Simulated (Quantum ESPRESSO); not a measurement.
# The band structure of SrCl₂

SrCl₂ in the cubic space group Fm3̄m, a = 6.977 Å. These bands were taken from a PBE calculation by Quantum ESPRESSO (a plane-wave cutoff of 762 eV). Dots are the computed points. Zero is the top of the valence band.

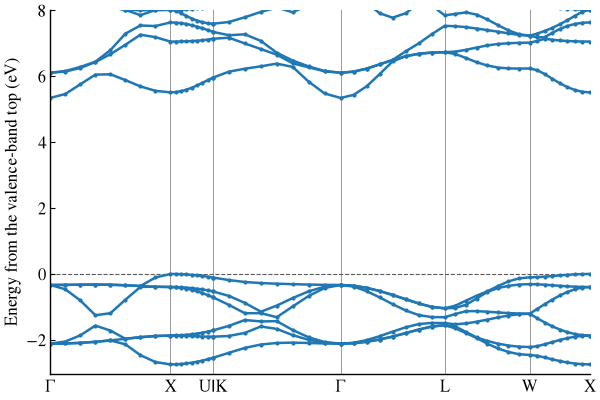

On the lines shown, the highest filled state is at X, the lowest empty one at Γ. That makes an indirect gap of 5.34 eV. Vertical transitions start at 5.51 eV, at X. The top valence bands (6 of them) reach down to −2.7 eV. PBE as a rule gives too small a gap, so the measured one is probably larger.

Measured cost of this study's runs, whether or not they are used above (Quantum ESPRESSO's pw.x, PBE, SrCl2, 3 atoms, cutoff 56 Ry), all on 4 MPI ranks of Arm Neoverse V1, shared host:

| run | k-mesh | wall time |
| --- | --- | --- |
| SCF | 6×6×6 | 7.4 s |
| bands at fixed density | – | 7.6 s |

Each time is that of one step. Some steps read the files of earlier runs, which need not all be listed here.

[This study's Quantum ESPRESSO runs used version 7.5.]
